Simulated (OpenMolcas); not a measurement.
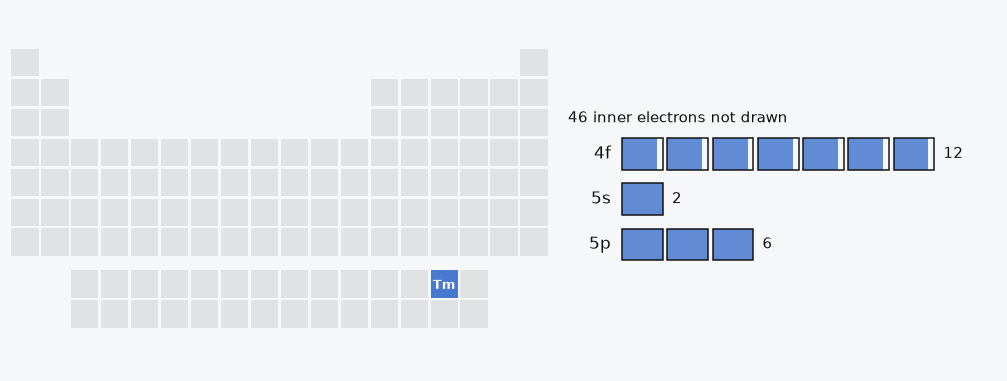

Left, the place of thulium in the periodic table; right, the outer shells of the leading configuration of the lowest level: a box for each of the 2l + 1 orbitals, shaded by the share of the shell that is filled, with the electron count at the right.

Tm³⁺: multiconfigurational calculation (part 1 of 2)

- system: Tm³⁺, among 3 point charges of −1.5 e at 2.79 Å, trigonal planar (D3h), whose field is part of the energies.
- method: state-averaged CASSCF, active space 12 electrons in the shell 4f, basis ANO-RCC-VDZP, DKH2 scalar Hamiltonian, spin-orbit coupling by RASSI with atomic mean-field integrals (OpenMolcas)

## Input
```
&GATEWAY
Coord
1

Tm 0.0 0.0 0.0
Basis=ANO-RCC-VDZP
Group=NoSym
NoMove
AngMom=0.0 0.0 0.0
AMFI
XField
3 Angstrom 0
2.790000 0.000000 0.000000 -1.500000
-1.395000 2.416211 0.000000 -1.500000
-1.395000 -2.416211 0.000000 -1.500000
&SEWARD
&RASSCF
FileOrb=start.orb
Symmetry=1
Spin=3
nActEl=12 0 0
Inactive=27
Ras2=7
CIRoot=21 21 1
SDav=21
CIMx=300
Iter=120 100
PrWF=0.3
OrbListing=Nothing
MaxOrb=0
>>> COPY $Project.JobIph JOB001
&RASSCF
FileOrb=start.orb
Symmetry=1
Spin=1
nActEl=12 0 0
Inactive=27
Ras2=7
CIRoot=28 28 1
SDav=28
CIMx=300
Iter=120 100
PrWF=0.3
OrbListing=Nothing
MaxOrb=0
CIOnly
>>> COPY $Project.JobIph JOB002
&RASSI
NrOfJobIphs=2 21 27
1 2 3 4 5 6 7 8 9 10 11 12 13 14 15 16 17 18 19 20 21
1 2 3 4 5 6 7 8 9 10 11 12 13 14 15 16 17 18 19 20 21 22 23 24 25 26 27
IphNames
JOB001
JOB002
EJob
SpinOrbit
DIPRint=1.0
SOCoupling=1000.0
Subsets=2
Property=9
'ANGMOM' 1 'ANGMOM' 2 'ANGMOM' 3 'MLTPL  1' 1 'MLTPL  1' 2 'MLTPL  1' 3
'AMFI' 1 'AMFI' 2 'AMFI' 3
SOProperty=3
'ANGMOM' 1 'ANGMOM' 2 'ANGMOM' 3
```

The file start.orb holds starting orbitals from an earlier step. A driver script formed the levels outside the program, from RASSI's spin-orbit matrix and the active-space energies, averaged over the components of each term or state.

Command:
```bash
OMP_NUM_THREADS=1 MOLCAS_MEM=2252 MOLCAS_PROJECT=a pymolcas a.inp > a.log  # once for each step of the input, in one work folder
```

## Output (extracts)
```
--- SEWARD ---
Basis set label: TM.ANO-RCC...7S6P4D2F1G.

      Electronic valence basis set:
      ------------------
      Associated Effective Charge  69.000000 au
      Associated Actual Charge     69.000000 au
      Nuclear Model: Point charge

      Shell  nPrim  nBasis  Cartesian Spherical Contaminant
         s      25       7        X
         p      22       6        X
         d      15       4                 X
         f      11       2                 X
         g       4       1                 X
                  Relativistic Douglas-Kroll-Hess integrals:
                    - DKH order of Hamiltonian: 2
                    - DKH order of Properties : 0
                  Atomic mean-field integrals
--- RASSCF ---
Wave function specifications:
      -----------------------------

      Number of closed shell electrons          54
      Number of electrons in active shells      12
      Max number of holes in RAS1 space          0
      Max nr of electrons in RAS3 space          0
      Number of inactive orbitals               27
      Number of active orbitals                  7
      Number of secondary orbitals              34
      Spin quantum number                      1.0
      State symmetry                             1
Orbital specifications:
      -----------------------

      Symmetry species                           1
                                                 a
      Frozen orbitals                            0
      Inactive orbitals                         27
      Active orbitals                            7
      RAS1 orbitals                              0
      RAS2 orbitals                              7
      RAS3 orbitals                              0
      Secondary orbitals                        34
      Deleted orbitals                           0
      Number of basis functions                 68
      Number of CSFs                            21
      Number of root(s) required                21
      Iter CI   SX   CI       RASSCF       Energy    max ROT     max BLB   max BLB  Level Ln srch  Step   QN
          iter iter root      energy       change     param      element    value   shift minimum  type update
 Nr of preliminary CI iterations:   1
      Total energies have been shifted. Add               -13000.00 au
        1   1    7    0  -555.73056721    0.00E+00  -6.54E-02   34  59 1  4.36E-01*  0.03   0.00    SX    NO
        2   1    8    0  -555.75904420   -2.85E-02*  7.30E-02   31  56 1 -4.36E-01*  0.00   0.00    SX    NO
        3   1    7    0  -555.72483323    3.42E-02*  7.52E-02   28  53 1  5.03E-01*  0.03   0.00    SX    NO
        4   1    9    0  -555.72884644   -4.01E-03*  7.86E-02   31  56 1 -4.74E-01*  0.00   0.00    SX    NO
        5   1    7    0  -555.69485880    3.40E-02*  2.45E-02   31  56 1  5.47E-01*  0.04   0.48    LS   YES
        6   1    8    0  -555.86636367   -1.72E-01*  2.96E-02   31  56 1  2.15E-01*  0.00   1.66    SX   YES
        7   1    8    0  -555.87794133   -1.16E-02*  2.49E-02   31  56 1 -1.68E-01*  0.00   0.55    SX   YES
        8   1    8    0  -555.88174979   -3.81E-03*  2.26E-02   31  56 1  1.55E-01*  0.00   0.53    SX   YES
        9   1    8    0  -555.88472898   -2.98E-03*  2.10E-02   31  56 1 -1.38E-01*  0.00   0.52    SX   YES
       10   1    8    0  -555.88585075   -1.12E-03*  2.00E-02   31  56 1  1.34E-01*  0.00   0.51    SX   YES
       11   1    8    0  -555.88719360   -1.34E-03*  1.93E-02   31  56 1 -1.25E-01*  0.00   0.51    SX   YES
       12   1    8    0  -555.88758591   -3.92E-04*  1.88E-02   31  56 1  1.24E-01*  0.00   0.51    SX   YES
       13   1    8    0  -555.88835571   -7.70E-04*  1.84E-02   31  56 1 -1.18E-01*  0.00   0.51    SX   YES
       14   1    8    0  -555.88845916   -1.03E-04*  1.81E-02   31  56 1  1.19E-01*  0.00   0.50    SX   YES
       15   1    8    0  -555.88897176   -5.13E-04*  1.79E-02   31  56 1 -1.15E-01*  0.00   0.51    SX   YES
       16   1    8    0  -555.88893784    3.39E-05*  1.28E-02   31  56 1  1.16E-01*  0.00   0.50    SX   YES
       17   1    7    0  -555.89665960   -7.72E-03*  3.86E-03   31  56 1 -4.97E-02*  0.00   0.70    QN   YES
       18   1    5    0  -555.89842821   -1.77E-03*  3.03E-05   27  42 1  1.75E-04*  0.00   1.00    QN   YES
       19   1    4    0  -555.89842825   -4.00E-08*  9.37E-06   27  42 1  2.33E-05   0.00   1.16    QN   YES
       20   1    3    0  -555.89842825   -1.05E-09   2.69E-06   34  45 1  3.81E-06   0.00   1.08    QN   YES
      Convergence after 20 iterations
       21   1    3    0  -555.89842825   -6.73E-11   2.69E-06   34  45 1  1.26E-06   0.00   1.08    QN   YES
      Natural orbitals and occupation numbers for root  1
      sym 1:   1.498563   1.999999   1.999999   1.501438   2.000000   1.501438   1.498563
      Natural orbitals and occupation numbers for root  2
      sym 1:   1.501438   1.999999   2.000000   1.501438   1.999999   1.498563   1.498563
      Natural orbitals and occupation numbers for root  3
      sym 1:   1.504935   1.999972   1.495093   1.999972   1.504935   2.000000   1.495093
::    RASSCF root number  1 Total energy: -13555.93759569
::    RASSCF root number  2 Total energy: -13555.93759569
::    RASSCF root number  3 Total energy: -13555.93593707
::    RASSCF root number  4 Total energy: -13555.93593707
::    RASSCF root number  5 Total energy: -13555.93454610
::    RASSCF root number  6 Total energy: -13555.93450604
::    RASSCF root number  7 Total energy: -13555.93348255
::    RASSCF root number  8 Total energy: -13555.93348255
::    RASSCF root number  9 Total energy: -13555.93284519
::    RASSCF root number 10 Total energy: -13555.93284519
::    RASSCF root number 11 Total energy: -13555.93263100
::    RASSCF root number 12 Total energy: -13555.89931919
::    RASSCF root number 13 Total energy: -13555.89906591
::    RASSCF root number 14 Total energy: -13555.89906591
::    RASSCF root number 15 Total energy: -13555.89837998
::    RASSCF root number 16 Total energy: -13555.89837998
::    RASSCF root number 17 Total energy: -13555.89720447
::    RASSCF root number 18 Total energy: -13555.89718794
::    RASSCF root number 19 Total energy: -13555.76911160
::    RASSCF root number 20 Total energy: -13555.76393703
::    RASSCF root number 21 Total energy: -13555.76393703
--- RASSCF ---
Wave function specifications:
      -----------------------------

      Number of closed shell electrons          54
      Number of electrons in active shells      12
      Max number of holes in RAS1 space          0
      Max nr of electrons in RAS3 space          0
      Number of inactive orbitals               27
      Number of active orbitals                  7
      Number of secondary orbitals              34
      Spin quantum number                      0.0
      State symmetry                             1
Orbital specifications:
      -----------------------

      Symmetry species                           1
                                                 a
      Frozen orbitals                            0
      Inactive orbitals                         27
      Active orbitals                            7
      RAS1 orbitals                              0
      RAS2 orbitals                              7
      RAS3 orbitals                              0
      Secondary orbitals                        34
      Deleted orbitals                           0
      Number of basis functions                 68
      Number of CSFs                            28
      Number of root(s) required                28
      Iter CI   SX   CI       RASSCF       Energy    max ROT     max BLB   max BLB  Level Ln srch  Step   QN
          iter iter root      energy       change     param      element    value   shift minimum  type update
 Nr of preliminary CI iterations:   1
        1   1    0    0-13555.81343132    0.00E+00   0.00E+00   32  57 1 -8.01E-03*  0.00   0.00    SX    NO
      Natural orbitals and occupation numbers for root  1
      sym 1:   1.552186   1.764762   1.681693   2.000000   1.742227   1.552340   1.706792
      Natural orbitals and occupation numbers for root  2
      sym 1:   1.552276   1.754091   1.693851   2.000000   1.757420   1.552251   1.690112
      Natural orbitals and occupation numbers for root  3
      sym 1:   2.000000   1.175973   1.912013   1.912013   1.912013   1.912013   1.175973
::    RASSCF root number  1 Total energy: -13555.89388379
::    RASSCF root number  2 Total energy: -13555.89388379
::    RASSCF root number  3 Total energy: -13555.89378204
::    RASSCF root number  4 Total energy: -13555.89373617
::    RASSCF root number  5 Total energy: -13555.89350967
::    RASSCF root number  6 Total energy: -13555.89350967
::    RASSCF root number  7 Total energy: -13555.89324893
::    RASSCF root number  8 Total energy: -13555.89324893
::    RASSCF root number  9 Total energy: -13555.89313953
::    RASSCF root number 10 Total energy: -13555.80924271
::    RASSCF root number 11 Total energy: -13555.80799086
::    RASSCF root number 12 Total energy: -13555.80799086
::    RASSCF root number 13 Total energy: -13555.80503606
::    RASSCF root number 14 Total energy: -13555.80503606
::    RASSCF root number 15 Total energy: -13555.78595983
::    RASSCF root number 16 Total energy: -13555.78595974
::    RASSCF root number 17 Total energy: -13555.78287076
::    RASSCF root number 18 Total energy: -13555.78287076
::    RASSCF root number 19 Total energy: -13555.78046180
::    RASSCF root number 20 Total energy: -13555.78046180
::    RASSCF root number 21 Total energy: -13555.77866232
::    RASSCF root number 22 Total energy: -13555.77865316
::    RASSCF root number 23 Total energy: -13555.77740353
::    RASSCF root number 24 Total energy: -13555.77740353
::    RASSCF root number 25 Total energy: -13555.77666391
::    RASSCF root number 26 Total energy: -13555.77666391
::    RASSCF root number 27 Total energy: -13555.77641940
::    RASSCF root number 28 Total energy: -13555.55838351
```

(Continued in part 2.) Outcome of the run: converged.

Run time: the OpenMolcas run behind this needed 12 s (wall time) on one thread (processor not recorded).
